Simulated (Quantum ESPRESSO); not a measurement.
# Atoms in YSi

YSi (space group Cmcm, No. 63), a = 4.191 Å, b = 10.362 Å and c = 3.763 Å. Cell and atoms were relaxed with PBEsol with D3(BJ) dispersion in Quantum ESPRESSO.

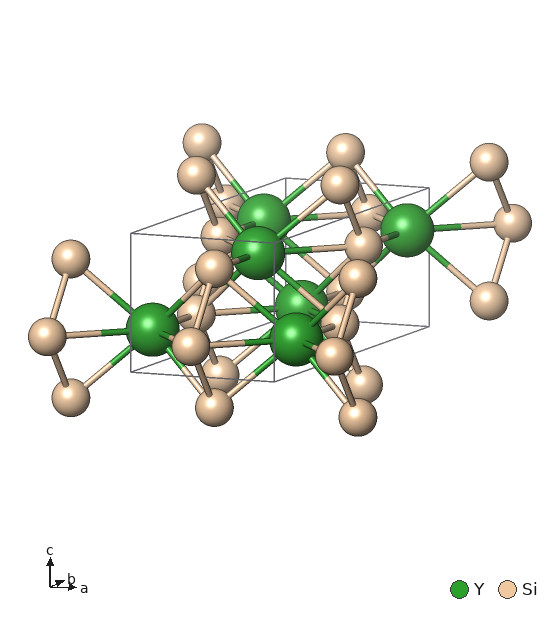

The frame is the conventional cell. Atoms beyond the cell are drawn where they complete the neighbours of those inside.

Each Y has seven Si neighbours, five at 2.90–2.93 Å and two at 3.07 Å. Each Si is bound to two Si and seven Y. Taken together, the bonds run through the whole crystal in three dimensions.

The conventional cell holds 4 formula units in 163.4 Å³, which makes a density of 4.75 g/cm³.

Run time: 3.9 min on 8 MPI ranks of Arm Neoverse V2, shared host (Quantum ESPRESSO's pw.x, cell relaxation, PBEsol+D3(BJ), YSi, 4 atoms, k-mesh 8×8×8, cutoff 979.6 eV).

[This study's Quantum ESPRESSO runs used version 7.5.]
